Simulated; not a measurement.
# H_Br in Li6MgBr8 (Fm-3m), charge −1

Aim: the structure, spin and electronic states of H_Br in Li6MgBr8 (Fm-3m) with charge −1. The model is a cell of 60 host atoms with 1 Br taken out and 1 H put in.

Program: an electronic-structure code. Level of theory: plane-wave PAW DFT, PBEsol; relaxation and single points of a defect supercell at fixed charge in a uniform background. Results are calculated unless marked as measured.

**1. Set-up**

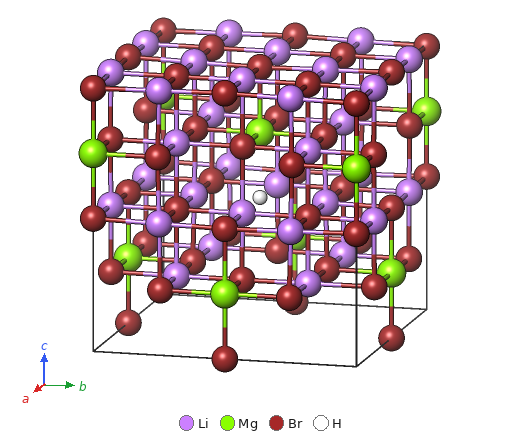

Start, viewed slightly off an axis; lithium purple, magnesium green, bromine red, hydrogen white. Some periodic images of atoms are drawn too.

The cell holds 60 atoms: 24 Li, 4 Mg, 31 Br and 1 H. Cell: a = 10.847 Å, b = 10.847 Å, c = 10.847 Å, α = 90.0°, β = 90.0°, γ = 90.0°. It derives from Li6MgBr8 (space group Fm-3m). Nearest the centre at fractional (0.500, 0.500, 0.755): H52 at 0.00 Å, Mg28 at 2.66 Å, Li12 at 2.71 Å, Li16 at 2.71 Å, Li7 at 2.71 Å, Li2 at 2.71 Å, Br40 at 3.76 Å, Br48 at 3.76 Å. The cell carries charge −1.

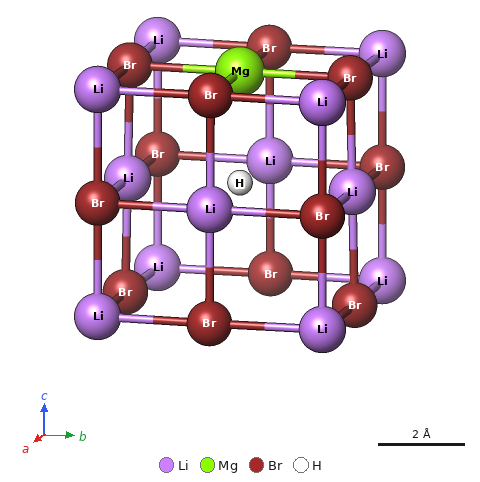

The atoms within 5 Å of the centre.

Screening for the image-charge correction: ε∞ = 3.52, ε0 = 11.03, from a response run on this crystal (DFPT, PBEsol) at that run's own cell.

The cell's shortest repeat is 10.8 Å.

The total moment is held at 1 μB.

**2. Geometry, PBEsol**

Random displacements of about 0.05 Å break the site symmetry at the start, so that the relaxation can reach a distorted minimum if there is one. Forces are taken at one point at (¼, ¼, ¼). The cell holds 1 electron more than the neutral one, with a uniform background that keeps it neutral on the whole. The electron count is odd, so at least one spin is unpaired; this run locks the moment at 1 μB.

File qm1_M1.relax/input.yaml:

```yaml
crystal:
  lattice:
    - [10.84714592, 0.0, 0.0]
    - [0.0, 10.84714592, 0.0]
    - [0.0, 0.0, 10.84714592]
  atoms:
    - { symbol: Li, position: [0.25, 0.0, 0.25] }
    - { symbol: Li, position: [0.25, 0.5, 0.75] }
    - { symbol: Li, position: [0.75, 0.0, 0.75] }
    - { symbol: Li, position: [0.75, 0.5, 0.25] }
    - { symbol: Li, position: [0.0, 0.25, 0.25] }
    - { symbol: Li, position: [0.0, 0.75, 0.75] }
    - { symbol: Li, position: [0.5, 0.25, 0.75] }
    - { symbol: Li, position: [0.5, 0.75, 0.25] }
    - { symbol: Li, position: [0.0, 0.25, 0.75] }
    - { symbol: Li, position: [0.0, 0.75, 0.25] }
    - { symbol: Li, position: [0.5, 0.25, 0.25] }
    - { symbol: Li, position: [0.5, 0.75, 0.75] }
    - { symbol: Li, position: [0.25, 0.0, 0.75] }
    - { symbol: Li, position: [0.25, 0.5, 0.25] }
    - { symbol: Li, position: [0.75, 0.0, 0.25] }
    - { symbol: Li, position: [0.75, 0.5, 0.75] }
    - { symbol: Li, position: [0.25, 0.25, 0.0] }
    - { symbol: Li, position: [0.25, 0.75, 0.5] }
    - { symbol: Li, position: [0.75, 0.25, 0.5] }
    - { symbol: Li, position: [0.75, 0.75, 0.0] }
    - { symbol: Li, position: [0.25, 0.25, 0.5] }
    - { symbol: Li, position: [0.25, 0.75, 0.0] }
    - { symbol: Li, position: [0.75, 0.25, 0.0] }
    - { symbol: Li, position: [0.75, 0.75, 0.5] }
    - { symbol: Mg, position: [0.0, 0.0, 0.0] }
    - { symbol: Mg, position: [0.0, 0.5, 0.5] }
    - { symbol: Mg, position: [0.5, 0.0, 0.5] }
    - { symbol: Mg, position: [0.5, 0.5, 0.0] }
    - { symbol: Br, position: [0.25, 0.25, 0.25] }
    - { symbol: Br, position: [0.25, 0.75, 0.75] }
    - { symbol: Br, position: [0.75, 0.25, 0.75] }
    - { symbol: Br, position: [0.75, 0.75, 0.25] }
    - { symbol: Br, position: [0.25, 0.25, 0.75] }
    - { symbol: Br, position: [0.25, 0.75, 0.25] }
    - { symbol: Br, position: [0.75, 0.25, 0.25] }
    - { symbol: Br, position: [0.75, 0.75, 0.75] }
    - { symbol: Br, position: [0.0, 0.24494824, 0.0] }
    - { symbol: Br, position: [0.0, 0.74494824, 0.5] }
    - { symbol: Br, position: [0.5, 0.24494824, 0.5] }
    - { symbol: Br, position: [0.5, 0.74494824, 0.0] }
    - { symbol: Br, position: [0.25505176, 0.0, 0.5] }
    - { symbol: Br, position: [0.25505176, 0.5, 0.0] }
    - { symbol: Br, position: [0.75505176, 0.0, 0.0] }
    - { symbol: Br, position: [0.75505176, 0.5, 0.5] }
    - { symbol: Br, position: [0.24494824, 0.0, 0.0] }
    - { symbol: Br, position: [0.24494824, 0.5, 0.5] }
    - { symbol: Br, position: [0.74494824, 0.0, 0.5] }
    - { symbol: Br, position: [0.74494824, 0.5, 0.0] }
    - { symbol: Br, position: [0.0, 0.0, 0.75505176] }
    - { symbol: Br, position: [0.0, 0.5, 0.25505176] }
    - { symbol: Br, position: [0.5, 0.0, 0.25505176] }
    - { symbol: Br, position: [0.5, 0.5, 0.75505176] }
    - { symbol: Br, position: [0.0, 0.0, 0.24494824] }
    - { symbol: Br, position: [0.0, 0.5, 0.74494824] }
    - { symbol: Br, position: [0.5, 0.0, 0.74494824] }
    - { symbol: Br, position: [0.5, 0.5, 0.24494824] }
    - { symbol: Br, position: [0.0, 0.25505176, 0.5] }
    - { symbol: Br, position: [0.0, 0.75505176, 0.0] }
    - { symbol: Br, position: [0.5, 0.25505176, 0.0] }
    - { symbol: Br, position: [0.5, 0.75505176, 0.5] }
  supercell: [1, 1, 1]
  defects: [{ substitution: { at: 51, symbol: H } }]
total_charge: -1
basis:
  ecutwfc: 420
  xc_grid: 2
hamiltonian:
  xc: pbesol
kpoints:
  mp_grid: { grid: [1, 1, 1], shift: [0.25, 0.25, 0.25] }
magnetization:
  spin_polarized: true
  initial_magnetization: 1
  spin_locking: { lock_magnetization: hard }
scf:
  occupations: { method: fixed }
  max_iter: 80
output:
  forces: true
  charged_corrections: { epsilon: 3.52, static_epsilon: 11.03 }
relax:
  f_tol: 0.02
  max_steps: 80
  random_displacement: { amplitude: 0.05, seed: 4166 }
checkpoint:
  write: "../qm1_M1.relax.run"
  compress: false
  write_wavefunctions: true
  write_every: 100000
```

Started as:

```console
$ dft run input.yaml --threads 4 --pin off --max-ram 7536MiB --backend cpu --events-out ev --progress --plain --runs-dir out
```

Numbers of over 12 decimals in the logs are rounded to 6 here.

What it wrote:

```text
[... repeated set-up lines and file paths are left out, and long positions are rounded to six places ...]
Engine: dft, aarch64-unknown-linux-gnu
Pseudopotentials: kind: paw
Pseudopotential: Li, paw, valence charge 3, recommended cutoff 420 eV (normal), Li.paw
Pseudopotential: Mg, paw, valence charge 10, recommended cutoff 420 eV (normal), Mg.paw
Pseudopotential: Br, paw, valence charge 7, recommended cutoff 420 eV (normal), Br.paw
Pseudopotential: H, paw, valence charge 1, recommended cutoff 420 eV (normal), H.paw
Functional definition: PBEsol
  exchange = pbesol_x
  correlation = pbesol_c
Crystal: 60 atoms, lattice volume = 1276.281 Å³
Basis set: ecut = 420 eV, 24885 PW (Γ), exchange–correlation on 150×150×150 points (8 copies of the dense FFT grid, shifted against one another)
Bands: 226, of which v1, the nominal top of the filled ones, is band 166 counted from 1 (165 counted from 0)
Symmetry: 1 space group operations
k-points: 1
Non-local potential: Li, projectors of the file, l = 0: 3, l = 1: 2, l = 2: 1
Non-local potential: Mg, projectors of the file, l = 0: 3, l = 1: 2, l = 2: 1
Non-local potential: Br, projectors of the file, l = 0: 2, l = 1: 2, l = 2: 2
Non-local potential: H, projectors of the file, l = 0: 2, l = 1: 1
PAW form: soft (Blöchl's): semilocal exchange-correlation on the pseudo side does not see the compensation charge
PAW frozen core: Mg, regenerated for the run's functional, and the local potential with it (the file was generated under x = pbe(κ = 0.804, μ = 0.219515), c = pbe(β = 0.066725))
PAW frozen core: Br, regenerated for the run's functional, and the local potential with it (the file was generated under x = pbe(κ = 0.804, μ = 0.219515), c = pbe(β = 0.066725))
PAW one-centre angular grid: Li, 110 points (default); XC on 64 Gauss nodes
PAW one-centre angular grid: Mg, 110 points (default); XC on 64 Gauss nodes
PAW one-centre angular grid: Br, 110 points (default); XC on 64 Gauss nodes
PAW one-centre angular grid: H, 110 points (default); XC on 64 Gauss nodes
Starting moments: Σ|m| = 1 μB on 60 of 60 sites
Initial wavefunctions: pseudopotential atomic-orbital guess
Functional: x = pbesol(κ = 0.804, μ = 0.123457), c = pbesol(β = 0.046)
SCF iter   1: F=—  HF=-97456.936937 eV  |F-HF|=—  |Δ(HF+E_count)|=         —  Δρ=1.77e-2 (↑1.70e-2 ↓1.77e-2)  dr2=2.69e1  dr2_m=6.10e-2  M=1.000 μB ∫|m|=1.010 μB  β_m=0.30  ethr=3.10e-3  ⟨swp⟩=6.0  Hψ=1380  notcnv=0  defer=107
preconditioner: auto → Resta (q_TF=auto, 2.179 Å⁻¹)  ε∞=3.7  [insulator: Δε(μ)=0.787 eV  Ē_g=8.768 eV  n_scr=250 (ndim 8)  ℏωp=14.3 eV  f_vac=0.002  ε∞_Penn≈3.7]
spin=Collinear: Resta preconditioning applied to the charge; magnetization (m = ρ↑ − ρ↓) channel mixes plain (no charge-response kernel on spin).
SCF iter   2: F=—  HF=-97451.814872 eV  |F-HF|=—  |Δ(HF+E_count)|=    5.12e0  Δρ=1.17e-2 (↑1.10e-2 ↓1.17e-2)  dr2=1.10e1  dr2_m=2.01e-2  M=1.000 μB ∫|m|=1.010 μB  β_m=0.56  ethr=3.10e-3  ⟨swp⟩=3.0  Hψ=753  notcnv=0  defer=113
SCF iter   3: F=—  HF=-97448.634038 eV  |F-HF|=—  |Δ(HF+E_count)|=    3.18e0  Δρ=2.79e-3 (↑2.79e-3 ↓2.40e-3)  dr2=5.40e-1  dr2_m=1.16e-2  M=1.000 μB ∫|m|=1.035 μB  β_m=0.78  ethr=3.10e-3  ⟨swp⟩=3.5  Hψ=941  notcnv=0  defer=116
SCF iter   4: F=—  HF=-97448.575101 eV  |F-HF|=—  |Δ(HF+E_count)|=   5.89e-2  Δρ=1.12e-3 (↑1.12e-3 ↓6.54e-4)  dr2=1.46e-1  dr2_m=3.01e-3  M=1.000 μB ∫|m|=1.038 μB  β_m=0.71  ethr=1.63e-4  ⟨swp⟩=4.0  Hψ=816  notcnv=0  defer=117
SCF iter   5: F=—  HF=-97448.555866 eV  |F-HF|=—  |Δ(HF+E_count)|=   1.92e-2  Δρ=3.54e-4 (↑3.54e-4 ↓2.43e-4)  dr2=1.07e-2  dr2_m=3.76e-4  M=1.000 μB ∫|m|=1.041 μB  β_m=0.84  ethr=4.42e-5  ⟨swp⟩=4.0  Hψ=487  notcnv=0  defer=117
SCF iter   6: F=—  HF=-97448.557026 eV  |F-HF|=—  |Δ(HF+E_count)|=   1.16e-3  Δρ=9.24e-5 (↑9.24e-5 ↓7.69e-5)  dr2=6.34e-4  dr2_m=1.60e-5  M=1.000 μB ∫|m|=1.044 μB  β_m=0.92  ethr=3.23e-6  ⟨swp⟩=3.0  Hψ=589  notcnv=0  defer=117
SCF iter   7: F=—  HF=-97448.555956 eV  |F-HF|=—  |Δ(HF+E_count)|=   1.07e-3  Δρ=2.28e-5 (↑2.28e-5 ↓2.28e-5)  dr2=2.73e-5  dr2_m=1.42e-7  M=1.000 μB ∫|m|=1.044 μB  β_m=0.89  ethr=1.91e-7  ⟨swp⟩=2.5  Hψ=728  notcnv=0  defer=117
SCF iter   8: F=-97448.555972 eV  HF=-97448.555968 eV  |F-HF|=3.91e-6  |Δ(HF+E_count)|=   1.16e-5  Δρ=5.90e-6 (↑5.90e-6 ↓5.88e-6)  dr2=3.43e-6  dr2_m=2.71e-8  M=1.000 μB ∫|m|=1.044 μB  ethr=3.02e-9  ⟨swp⟩=5.0  Hψ=1313  notcnv=0
SCF 1 converged in 8 iterations: F = -97448.555972 eV  dr2 = 3.43e-6
  greatest PAW one-centre occupation: 1.000 electrons in one spin orbital (limit 2), on the Mg atom at site 27 (counted from 0), in its partial waves of l = 0
relax step   1: F+E_penalty+E_count = -97448.55597176 eV  Δ(F+E_penalty+E_count) = +0.000e0 eV  max|allowed force component| = 6.657e-1 eV/Å  Δτ_max = 0.0000 Å  (8 SCF iters, dr2 threshold 1.00e-5 eV, accepted)
[... the SCF cycles and remarks between the steps are left out from here to the last step ...]
relax step   2: F+E_penalty+E_count = -97448.96565661 eV  Δ(F+E_penalty+E_count) = -4.097e-1 eV  max|allowed force component| = 6.150e-1 eV/Å  Δτ_max = 0.1950 Å  (5 SCF iters, dr2 threshold 2.77e-5 eV, accepted)
relax step   3: F+E_penalty+E_count = -97449.17954124 eV  Δ(F+E_penalty+E_count) = -2.139e-1 eV  max|allowed force component| = 3.983e-1 eV/Å  Δτ_max = 0.1956 Å  (5 SCF iters, dr2 threshold 2.36e-5 eV, accepted)
relax step   4: F+E_penalty+E_count = -97449.20199902 eV  Δ(F+E_penalty+E_count) = -2.246e-2 eV  max|allowed force component| = 6.554e-1 eV/Å  Δτ_max = 0.1983 Å  (5 SCF iters, dr2 threshold 6.66e-5 eV, accepted)
relax step   5: F+E_penalty+E_count = -97449.24077916 eV  Δ(F+E_penalty+E_count) = -3.878e-2 eV  max|allowed force component| = 1.069e-1 eV/Å  Δτ_max = 0.2000 Å  (5 SCF iters, dr2 threshold 1.00e-4 eV, accepted)
relax step   6: F+E_penalty+E_count = -97449.25618919 eV  Δ(F+E_penalty+E_count) = -1.541e-2 eV  max|allowed force component| = 9.406e-2 eV/Å  Δτ_max = 0.0590 Å  (6 SCF iters, dr2 threshold 7.14e-7 eV, accepted)
relax step   7: F+E_penalty+E_count = -97449.30603261 eV  Δ(F+E_penalty+E_count) = -4.984e-2 eV  max|allowed force component| = 1.274e-1 eV/Å  Δτ_max = 0.1828 Å  (7 SCF iters, dr2 threshold 5.53e-7 eV, accepted)
relax step   8: F+E_penalty+E_count = -97449.38456579 eV  Δ(F+E_penalty+E_count) = -7.853e-2 eV  max|allowed force component| = 1.778e-1 eV/Å  Δτ_max = 0.1944 Å  (6 SCF iters, dr2 threshold 1.26e-5 eV, accepted)
relax step   9: F+E_penalty+E_count = -97449.44001512 eV  Δ(F+E_penalty+E_count) = -5.545e-2 eV  max|allowed force component| = 1.457e-1 eV/Å  Δτ_max = 0.1951 Å  (5 SCF iters, dr2 threshold 3.16e-5 eV, accepted)
relax step  10: F+E_penalty+E_count = -97449.45939771 eV  Δ(F+E_penalty+E_count) = -1.938e-2 eV  max|allowed force component| = 6.691e-2 eV/Å  Δτ_max = 0.0884 Å  (5 SCF iters, dr2 threshold 1.43e-5 eV, accepted)
relax step  11: F+E_penalty+E_count = -97449.46381349 eV  Δ(F+E_penalty+E_count) = -4.416e-3 eV  max|allowed force component| = 2.052e-2 eV/Å  Δτ_max = 0.0355 Å  (6 SCF iters, dr2 threshold 9.44e-7 eV, accepted)
SCF iter   1: F=—  HF=-97449.465967 eV  |F-HF|=—  |Δ(HF+E_count)|=         —  Δρ=1.36e-4 (↑1.21e-4 ↓1.36e-4)  dr2=6.53e-4  dr2_m=3.10e-6  M=1.000 μB ∫|m|=1.050 μB  β_m=0.30  ethr=2.47e-6  ⟨swp⟩=5.0  Hψ=836  notcnv=0  defer=117
SCF iter   2: F=—  HF=-97449.465937 eV  |F-HF|=—  |Δ(HF+E_count)|=   3.07e-5  Δρ=9.65e-5 (↑8.56e-5 ↓9.65e-5)  dr2=3.17e-4  dr2_m=1.66e-6  M=1.000 μB ∫|m|=1.050 μB  β_m=0.65  ethr=1.97e-7  ⟨swp⟩=2.0  Hψ=470  notcnv=0  defer=117
SCF iter   3: F=—  HF=-97449.465893 eV  |F-HF|=—  |Δ(HF+E_count)|=   4.33e-5  Δρ=9.08e-6 (↑8.68e-6 ↓9.08e-6)  dr2=4.71e-6  dr2_m=2.17e-8  M=1.000 μB ∫|m|=1.050 μB  β_m=0.76  ethr=9.57e-8  ⟨swp⟩=2.0  Hψ=667  notcnv=0  defer=110
SCF iter   4: F=—  HF=-97449.464545 eV  |F-HF|=—  |Δ(HF+E_count)|=   1.35e-3  Δρ=2.49e-6 (↑2.37e-6 ↓2.49e-6)  dr2=4.33e-7  dr2_m=1.68e-9  M=1.000 μB ∫|m|=1.050 μB  β_m=0.88  ethr=1.42e-9  ⟨swp⟩=2.5  Hψ=668  notcnv=0  defer=110
SCF iter   5: F=-97449.464545 eV  HF=-97449.464545 eV  |F-HF|=5.53e-9  |Δ(HF+E_count)|=   1.22e-7  Δρ=6.50e-7 (↑6.02e-7 ↓6.50e-7)  dr2=3.82e-8  dr2_m=1.45e-10  M=1.000 μB ∫|m|=1.050 μB  ethr=3.02e-11  ⟨swp⟩=4.5  Hψ=1312  notcnv=0
SCF 12 converged in 5 iterations: F = -97449.464545 eV  dr2 = 3.82e-8
relax step  12: F+E_penalty+E_count = -97449.46454495 eV  Δ(F+E_penalty+E_count) = -7.315e-4 eV  max|allowed force component| = 9.351e-3 eV/Å  Δτ_max = 0.0093 Å  (5 SCF iters, accepted)
NSCF: frozen V_eff on 1 k-points
the band table was solved once a step of the walk had ended and its energy, with any forces and stress, was formed, with the checks that follow a solve (2530 applications of the Hamiltonian). They found nothing against the state; [...]
SCF converged after 5 iterations
Magnetization: 1.0000 μB (166.0000 up, 165.0000 down)
Absolute magnetization: 1.0519 μB (∫|ρ↑−ρ↓|, with the PAW one-centre terms)
Spin contamination: 0.0017 ħ² per cell (⟨S²⟩ above its minimum at these occupations)
Per-site moments (μB) at R_I (Å): [(0.000664336, 1.113258), (0.047038, 1.104741), (0.00240096, 1.096648), [... 57 left out ...]
Free energy (F): -97449.464545 eV
Harris-Foulkes:  -97449.464545 eV  (|F-HF|=5.53e-9)
Internal energy: -97449.464545 eV  (E = F + TS)
E sigma→0 (E₀):  -97449.464545 eV
Fermi energy:    6.894287 (↑ 6.894287, ↓ 2.435137) eV
--- Per-component energies (eV) ---
  E_band       = -4013.168300
  E_kinetic    = 5007.264573
  E_local      = -17143.917930  (includes V_loc(G=0)·N_el)
  E_nonlocal   = 1783.551076
  E_hartree    = 5421.485520
  E_xc         = -8516.553438
  E_vxc        = -3749.573519  (∫ρ·V_xc dr)
  E_paw        = -69885.372907  (= ΣΔE_a)
  E_vpaw       = -753.460604  (= ΣTr[D̂ρ^β])
  E_aug_tail   = -0.000853  (compensation charges beyond the density's cutoff)
  E_ewald      = -14119.016416
  E_core_change = 3.095829  (= ΣΔE_core)
  E_smearing   = -0.000000  (= −TS)
  E_closure    = -0.000000  (closes the sum)
  E_deformation_potential = -10.570931  (in the stress; not in F)
  Σ components = -97449.464545   (vs F -97449.464545, Δ=0.00e0)
--- Forces (eV/Å), atoms counted from 1 ---
  atom   1  Li     0.00010036    -0.00003644    -0.00023221
  atom   2  Li    -0.00098968     0.00118370     0.00155662
  [... 4 atoms left out ...]
  atom   7  Li     0.00052174     0.00214974     0.00002084
  [... 4 atoms left out ...]
  atom  12  Li    -0.00589833     0.00368201    -0.00313872
  [... 3 atoms left out ...]
  atom  16  Li     0.00175927    -0.00470238    -0.00093570
  [... 11 atoms left out ...]
  atom  28  Mg     0.00262550     0.00283405     0.00934953
  [... 11 atoms left out ...]
  atom  40  Br    -0.00115035     0.00168140     0.00519641
  [... 1 atom left out ...]
  atom  42  Br     0.00400096     0.00182700     0.00045958
  [... 5 atoms left out ...]
  atom  48  Br    -0.00346906    -0.00049322     0.00001957
  [... 3 atoms left out ...]
  atom  52  H     -0.00047502    -0.00831012     0.00243685
  [... 6 atoms left out ...]
  atom  59  Br     0.00203498     0.00180017    -0.00269924
  [... 1 atom left out ...]
  max |Σ_I F_I| component: 6.27e-5 eV/Å
--- Charged-cell corrections in eV (Makov–Payne, q = -1.000 e, ε = 11.030) ---
  F (periodic)     = -97449.464545  (uncorrected; the corrections below are reported, never added to it)
  E_corr1          = +0.170740  (monopole, q²α_M/2εL)
  F Makov-Payne    = -97449.293805  (F + E_corr1; no measured alignment; for a localised charge, not one spread in a band: unchecked)
  no potential alignment in this run, which stands beside a crystal: run the host's input off dft write-host-input, and read the two finished runs by dft place-levels (neither reads a slab, a wire or a sheet, whose cell leaves a vacuum)
--- Band table (eV) ---
  k-point 0 ↑: bands = ["-71.6044", "-71.5215", "-71.5210", "-71.1540", [... 218 left out ...] "10.8547", "10.8746", "10.9092", "10.9274"]
  k-point 0 ↓: bands = ["-71.6035", "-71.5170", "-71.5166", "-71.1506", [... 218 left out ...] "10.8810", "10.8883", "10.9371", "10.9482"]
--- Relaxed structure (12 steps of the walk, 12 accepted, 0 SCFs on fresh bases) ---
  F+E_penalty+E_count = -97449.46454495 eV   max|allowed force component| = 9.351e-3 eV/Å
  atoms:
    - { symbol: Li, position: [0.251316, -0.000372, 0.248623] }
    - { symbol: Li, position: [0.255839, 0.488843, 0.741269] }
    [... 4 atoms left out ...]
    - { symbol: Li, position: [0.488979, 0.255508, 0.741433] }
    [... 4 atoms left out ...]
    - { symbol: Li, position: [0.501852, 0.696442, 0.760764] }
    [... 3 atoms left out ...]
    - { symbol: Li, position: [0.697257, 0.501832, 0.761011] }
    [... 11 atoms left out ...]
    - { symbol: Mg, position: [0.509945, 0.509787, -0.015528] }
    [... 11 atoms left out ...]
    - { symbol: Br, position: [0.500336, 0.757966, 0.008397] }
    [... 1 atom left out ...]
    - { symbol: Br, position: [0.262183, 0.502414, -0.007015] }
    [... 5 atoms left out ...]
    - { symbol: Br, position: [0.758218, 0.500286, 0.008698] }
    [... 3 atoms left out ...]
    - { symbol: H, position: [0.549519, 0.549196, 0.824959] }
    [... 6 atoms left out ...]
    - { symbol: Br, position: [0.502472, 0.262135, -0.006865] }
    [... 1 atom left out ...]
```

It took 4.7 min on 4 threads of Arm Neoverse V1, shared host; peak memory 3 GiB.

(Continued in part 2 of 3.)

[Logs are printed without paths, hosts, clocks, repeated set-up lines and the standing remarks that a program may print on its own settings, such as how far it seeks lower states.]

[Hosts, paths, dates, database ids (printed as entryN), source tags and the programs' standing remarks are cut or masked in the printed files.]

[A defect's name tells the site on which it was built; relaxed atoms can leave that site.]

[For some hosts the program warned that the k-mesh of the response run may be too coarse for force constants and the static dielectric constant; such warnings are not shown here.]
